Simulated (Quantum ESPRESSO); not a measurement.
# WO₃: electron bands

WO₃ in the cubic space group Pm3̄m, a = 3.806 Å. The bands below were calculated in Quantum ESPRESSO with the PBEsol functional (a plane-wave cutoff of 980 eV). Dots are the computed points. Zero is the top of the valence band.

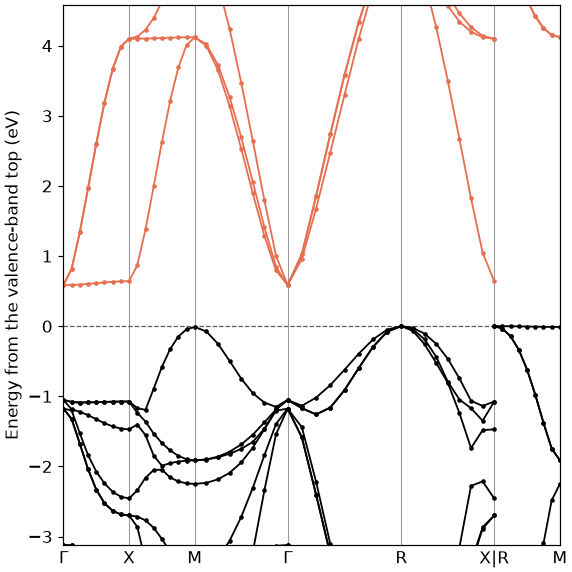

**Where on the path is the highest filled state?** At R. Another maximum, at M, lies only 12 meV lower.

**Where is the bottom of the conduction band?** At Γ.

**Is the gap on this path direct, and how large is it?** Indirect, 0.59 eV; the smallest vertical gap is 1.64 eV.

Spin–orbit coupling is left out; with W in the crystal it would split and shift some of these bands, gaps included. The run says nothing on whether this crystal structure is the stable one.

Measured cost of this study's runs, whether or not they are used above (Quantum ESPRESSO's pw.x, PBEsol, WO3, 4 atoms, cutoff 72 Ry), all on 4 MPI ranks of Arm Neoverse V1, shared host:

| run | k-mesh | wall time |
| --- | --- | --- |
| SCF | 6×6×6 | 8.3 s |
| bands at fixed density | – | 5.2 s |

Each time is that of one step. Some steps read the files of earlier runs, which need not all be listed here.

[This study's Quantum ESPRESSO runs used version 7.5.]
